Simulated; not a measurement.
# LiCNO: a listed cell, distorted in several ways

A set of self-consistent runs on LiCNO under random distortions, distortions that keep the symmetry, to map its energy surface near the listed cell.

Program: an electronic-structure code. Level of theory: DFT PBEsol, scalar-relativistic, plane waves, PAW. These are calculated values, not measurements.

### Step 1. The structure to begin with

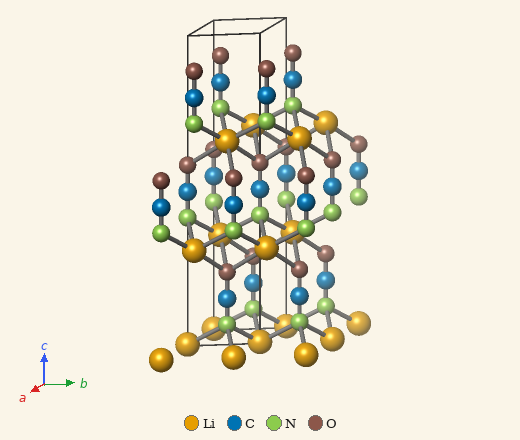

Start, viewed slightly off an axis; lithium amber, carbon blue, nitrogen green, oxygen brown. 2×2×1 cells are drawn. The cell drawn here is the conventional one.

Coordinates:

```
CELL_PARAMETERS angstrom
1.64399 0.94916 4.76205
-1.64399 0.94916 4.76205
0.00000 -1.89831 4.76205
ATOMIC_POSITIONS crystal
Li 0.00526 0.00526 0.00526
C 0.49746 0.49746 0.49746
N 0.41396 0.41396 0.41396
O 0.58332 0.58332 0.58332
```

The structure comes from the Materials Project (structure only).

### Step 2. Random moves and strain, cell strained

What differs from the listed cell: strain xx, yy, zz, yz, xz, xy = +1.9, +0.9, +2.5, -0.3, -0.8, +1.0 %; atoms moved by 0.06 Å root mean square, at most 0.08 Å.

input.yaml

```yaml
crystal:
  lattice:
    - [1.6453656688, 0.9615185692, 4.8644636279]
    - [-1.7041944896, 0.9286388055, 4.8913263948]
    - [-0.057889121, -1.9291585964, 4.8856686073]
  atoms:
    - { symbol: Li, position: [0.0035400063, 0.0311436111, -0.0107462731] }
    - { symbol: C, position: [0.5046818214, 0.4984409006, 0.4862477725] }
    - { symbol: "N", position: [0.4023186264, 0.409301645, 0.4316435853] }
    - { symbol: O, position: [0.5894606018, 0.5611148993, 0.5928507035] }
basis:
  ecutwfc: 420
kpoints:
  mp_grid: { grid: [9, 9, 9] }
hamiltonian:
  xc: pbesol
scf:
  occupations: { method: gaussian, width: 0.02 }
output:
  forces: true
  stress: true
  eigenvalues: true
```

Command:

```bash
$ dft run input.yaml --threads 1 --pin off --max-ram 1331MiB --backend cpu --events-out ev --progress --plain --runs-dir out
```

The program printed, shortened:

```text
Warning: RAYON_NUM_THREADS=1 ignored (pool sized by the plan → 1); use --threads N
[...]
Pseudopotentials: kind: paw
Pseudopotential: Li, paw, valence charge 3, recommended cutoff 420 eV (normal), Li.paw
Pseudopotential: C, paw, valence charge 4, recommended cutoff 420 eV (normal), C.paw
Pseudopotential: N, paw, valence charge 5, recommended cutoff 420 eV (normal), N.paw
Pseudopotential: O, paw, valence charge 6, recommended cutoff 420 eV (normal), O.paw
Functional definition: PBEsol
[...]
Crystal: 4 atoms, lattice volume = 46.979 Å³
Basis set: ecut = 420 eV, 935 PW (Γ), FFT grids on a1−a2, a2−a3, a1, exchange–correlation on 48×48×72 points (8 copies of the dense FFT grid, shifted against one another)
Bands: 13, of which v1, the nominal top of the filled ones, is band 9 counted from 1 (8 counted from 0)
Symmetry: 1 space group operations
Space group: P1 (ITA 1), of the structure as read, at distance tolerance 3.6e-5 Å
k-points: 365 of 729 (time reversal used)
[...]
SCF iter   1: F=—  HF=-1390.353235 eV  |F-HF|=—  |Δ(HF+E_count)|=         —  Δρ=8.06e-3  dr2=2.77e-2  ethr=1.77e-3  ⟨swp⟩=5.9  Hψ=26874  notcnv=0
[...]
SCF iter   7: F=-1390.346175 eV  HF=-1390.346174 eV  |F-HF|=2.71e-8  |Δ(HF+E_count)|=   2.79e-6  Δρ=7.06e-6  dr2=9.65e-9  ethr=5.56e-10  ⟨swp⟩=3.6  Hψ=19693  notcnv=0
[...]
SCF converged after 7 iterations
Free energy (F): -1390.346175 eV
[...]
E sigma→0 (E₀):  -1390.346175 eV
Fermi energy:    3.472221 eV
[...]
--- Forces (eV/Å), atoms counted from 1 ---
  atom   1  Li    -0.00592636    -0.10902327     0.00714435
  atom   2  C      0.10825893    -0.92722117     0.73066771
  atom   3  N     -0.02662477     0.55519412     0.86339603
  atom   4  O     -0.07570799     0.48105951    -1.60125338
[...]
--- Stress (GPa, compression-positive) ---
       -2.270924      -0.003170      -0.158658
       -0.003170      -1.879074       0.637790
       -0.158660       0.637778     -13.851090
  P = ⅓ Tr σ = -6.0004 GPa (-60.004 kbar)
--- Band table (eV; the first three rows and the last of 365) ---
  k-point 0: bands = ["-41.5253", "-19.3620", "-14.8457", "-5.9078", "-2.4828", "-2.4680", "-2.1670", "1.0568", "1.1313", "5.7143", "8.8631", "8.9266", "10.3571"]
[...]
```

Run time: 46 s. Hardware: 1 thread of an x86-64 CPU, shared host; peak memory 0.56 GiB.

### Step 3. A change within the space group

The change: strain xx, yy, zz, yz, xz, xy = -1.0, -1.0, +5.0, +0.0, +0.0, +0.0 %; atoms moved by 0.06 Å root mean square, at most 0.07 Å.

input.yaml

```yaml
crystal:
  lattice:
    - [1.6267591845, 0.939209853, 4.9978708394]
    - [-1.6267591845, 0.939209853, 4.9978708394]
    - [0.0, -1.8784197061, 4.9978708394]
  atoms:
    - { symbol: Li, position: [0.0015119522, 0.0015119522, 0.0015119522] }
    - { symbol: C, position: [0.4928341776, 0.4928341776, 0.4928341776] }
    - { symbol: "N", position: [0.4180265076, 0.4180265076, 0.4180265076] }
    - { symbol: O, position: [0.5876273626, 0.5876273626, 0.5876273626] }
basis:
  ecutwfc: 420
kpoints:
  mp_grid: { grid: [9, 9, 9] }
hamiltonian:
  xc: pbesol
scf:
  occupations: { method: gaussian, width: 0.02 }
output:
  forces: true
  stress: true
  eigenvalues: true
```

Command:

```bash
$ dft run input.yaml --threads 1 --pin off --max-ram 1331MiB --backend cpu --events-out ev --progress --plain --runs-dir out
```

The program printed, shortened:

```text
Warning: RAYON_NUM_THREADS=1 ignored (pool sized by the plan → 1); use --threads N
[...]
Pseudopotentials: kind: paw
Pseudopotential: Li, paw, valence charge 3, recommended cutoff 420 eV (normal), Li.paw
Pseudopotential: C, paw, valence charge 4, recommended cutoff 420 eV (normal), C.paw
Pseudopotential: N, paw, valence charge 5, recommended cutoff 420 eV (normal), N.paw
Pseudopotential: O, paw, valence charge 6, recommended cutoff 420 eV (normal), O.paw
Functional definition: PBEsol
[...]
Crystal: 4 atoms, lattice volume = 45.817 Å³
Basis set: ecut = 420 eV, 899 PW (Γ), FFT grids on a1−a3, a2−a3, a3, exchange–correlation on 48×48×72 points (8 copies of the dense FFT grid, shifted against one another)
Bands: 13, of which v1, the nominal top of the filled ones, is band 9 counted from 1 (8 counted from 0)
Symmetry: 6 space group operations
[...]
SCF iter   6: F=-1389.289396 eV  HF=-1389.289396 eV  |F-HF|=1.18e-10  |Δ(HF+E_count)|=   3.02e-8  Δρ=1.53e-6  dr2=1.10e-9  ethr=1.35e-10  ⟨swp⟩=2.3  Hψ=3876  notcnv=0
[...]
SCF converged after 6 iterations
Free energy (F): -1389.289396 eV
[...]
E sigma→0 (E₀):  -1389.289396 eV
Fermi energy:    3.344590 eV
[...]
--- Forces (eV/Å), atoms counted from 1 ---
  atom   1  Li     0.00000000     0.00000000    -0.53963361
  atom   2  C      0.00000000    -0.00000000    14.27191591
  atom   3  N      0.00000000     0.00000000    -6.93207558
  atom   4  O      0.00000000     0.00000000    -6.80021502
[...]
--- Stress (GPa, compression-positive) ---
       -1.108535       0.000000       0.000000
        0.000000      -1.108535       0.000000
        0.000000       0.000000     -12.580322
  P = ⅓ Tr σ = -4.9325 GPa (-49.325 kbar)
--- Band table (eV; the first three rows and the last of 85) ---
  k-point 0: bands = ["-41.3399", "-17.2583", "-15.7057", "-5.4612", "-2.2697", "-1.6352", "-1.6352", "1.0599", "1.0599", "5.5160", "9.1119", "9.1119", "10.6418"]
[...]
```

Wall time 11 s (1 thread of an x86-64 CPU, shared host); peak memory 0.38 GiB.

### Step 4. A change within the space group

The change: strain xx, yy, zz, yz, xz, xy = -0.5, -0.5, +2.5, +0.0, +0.0, +0.0 %; atoms moved by 0.15 Å root mean square, at most 0.25 Å.

input.yaml

```yaml
crystal:
  lattice:
    - [1.6359161986, 0.9444966576, 4.8815338619]
    - [-1.6359161986, 0.9444966576, 4.8815338619]
    - [0.0, -1.8889933153, 4.8815338619]
  atoms:
    - { symbol: Li, position: [0.0228196067, 0.0228196067, 0.0228196067] }
    - { symbol: C, position: [0.4873840037, 0.4873840037, 0.4873840037] }
    - { symbol: "N", position: [0.4089864764, 0.4089864764, 0.4089864764] }
    - { symbol: O, position: [0.5808099132, 0.5808099132, 0.5808099132] }
basis:
  ecutwfc: 420
kpoints:
  mp_grid: { grid: [9, 9, 9] }
hamiltonian:
  xc: pbesol
scf:
  occupations: { method: gaussian, width: 0.02 }
output:
  forces: true
  stress: true
  eigenvalues: true
```

Command:

```bash
$ dft run input.yaml --threads 1 --pin off --max-ram 1331MiB --backend cpu --events-out ev --progress --plain --runs-dir out
```

The program printed, shortened:

```text
Warning: RAYON_NUM_THREADS=1 ignored (pool sized by the plan → 1); use --threads N
[...]
Pseudopotentials: kind: paw
Pseudopotential: Li, paw, valence charge 3, recommended cutoff 420 eV (normal), Li.paw
Pseudopotential: C, paw, valence charge 4, recommended cutoff 420 eV (normal), C.paw
Pseudopotential: N, paw, valence charge 5, recommended cutoff 420 eV (normal), N.paw
Pseudopotential: O, paw, valence charge 6, recommended cutoff 420 eV (normal), O.paw
Functional definition: PBEsol
[...]
Crystal: 4 atoms, lattice volume = 45.255 Å³
Basis set: ecut = 420 eV, 911 PW (Γ), FFT grids on a1−a3, a2−a3, a3, exchange–correlation on 48×48×72 points (8 copies of the dense FFT grid, shifted against one another)
Bands: 13, of which v1, the nominal top of the filled ones, is band 9 counted from 1 (8 counted from 0)
Symmetry: 6 space group operations
[...]
SCF iter   6: F=-1389.501708 eV  HF=-1389.501708 eV  |F-HF|=4.33e-10  |Δ(HF+E_count)|=   1.35e-8  Δρ=1.45e-6  dr2=4.16e-10  ethr=7.87e-11  ⟨swp⟩=2.1  Hψ=3745  notcnv=0
[...]
SCF converged after 6 iterations
Free energy (F): -1389.501708 eV
[...]
E sigma→0 (E₀):  -1389.501708 eV
Fermi energy:    3.509653 eV
[...]
--- Forces (eV/Å), atoms counted from 1 ---
  atom   1  Li     0.00000000     0.00000000    -1.11272808
  atom   2  C     -0.00000000    -0.00000000    12.47886474
  atom   3  N      0.00000000     0.00000000    -4.23773032
  atom   4  O      0.00000000     0.00000000    -7.12837108
[...]
--- Stress (GPa, compression-positive) ---
        1.617685       0.000000       0.000000
        0.000000       1.617685       0.000000
        0.000000       0.000000     -16.866807
  P = ⅓ Tr σ = -4.5438 GPa (-45.438 kbar)
--- Band table (eV; the first three rows and the last of 85) ---
  k-point 0: bands = ["-41.2307", "-17.4691", "-15.6738", "-5.3742", "-2.0683", "-1.7980", "-1.7980", "1.1593", "1.1593", "5.7180", "8.8489", "8.8489", "10.4935"]
[...]
```

Run time: 11 s. Hardware: 1 thread of an x86-64 CPU, shared host; peak memory 0.38 GiB.

### Step 5. All points side by side

| step | case | energy (meV/atom) | pressure (GPa) | largest force (eV/Å) | gap on the mesh (eV) |
| --- | --- | --- | --- | --- | --- |
| 2 | random moves and strain, cell strained | +0.0 | -6.0 | 1.67 | 4.48 |
| 3 | a change within the space group | +264.2 | -4.9 | 14.27 | 4.34 |
| 4 | a change within the space group | +211.1 | -4.5 | 12.48 | 4.42 |

Energies are counted from step 2, with the smearing taken to zero. 

In words: Among the distorted cells of the listed formula and level the largest force, 14.27 eV/Å, acts on C2 in step 3. Among the distorted cells of the listed formula and level the gap runs from 4.34 eV to 4.48 eV.

The gaps are Kohn-Sham values of a semilocal functional, not quasiparticle or optical gaps. Such gaps usually fall short of the measured ones.
